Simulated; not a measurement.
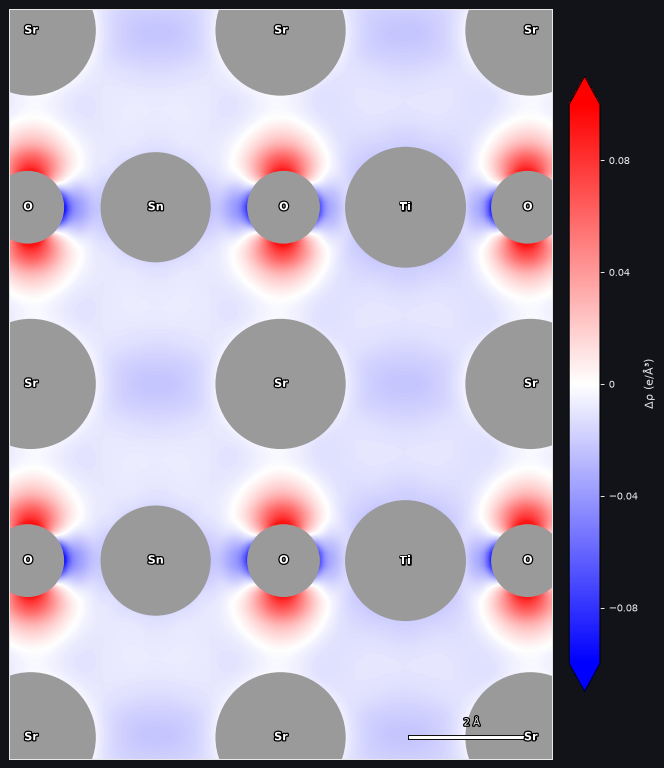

Figure. Sr₂TiSnO₆. Density of the crystal less the densities of its Sr sublattice and of the rest (Ti, Sn and O), each computed alone with the atoms in place (the rest with spin, the Sr sublattice without): a map on the (101) plane of the conventional cell, with grey discs over the atomic cores. Cores are masked to 1.0 Å (Sr), 1.0 Å (Ti), 0.9 Å (Sn) and 0.6 Å (O).

Space group Fm-3m; the calculation finds a residual pressure of about −6 GPa at this fixed cell. The cell comes from a database of computed structures, not from a measurement.

All numbers below come from DFT PBEsol, scalar-relativistic, plane waves, PAW.

In a PAW calculation such maps are meaningful between the atoms, not at the nuclei.

What does the difference density show?

Over the whole cell, outside the masked cores, the largest gain lies at the edge of the masked core of O, and the largest loss lies at the edge of the masked core of O.
About 0.5 e is rearranged for each Sr atom.
By Bader's partition Sr carries +1.60 e, so it gives electrons to the rest.

How much energy binds the Sr sublattice to the rest, with both frozen?

E(crystal) − E(Sr sublattice) − E(rest) is −10.0 eV for each Sr atom (negative: bound). The references are the frozen sublattices, not the elements, so this isn't a formation energy. A moment in a sublattice run without spin would make it less negative.

Cost: 3 timed runs behind this (inputs of 2 to 10 atoms) took 8.1 s to 2 min of wall time each, on 2 threads of AMD EPYC (Zen 3). Launch command: `dft run input.yaml --threads 2 --pin off --max-ram 4096MiB --backend cpu --events-out ev --progress --plain --runs-dir out`. The hosts were shared, so the times are rough. The program was a development build.
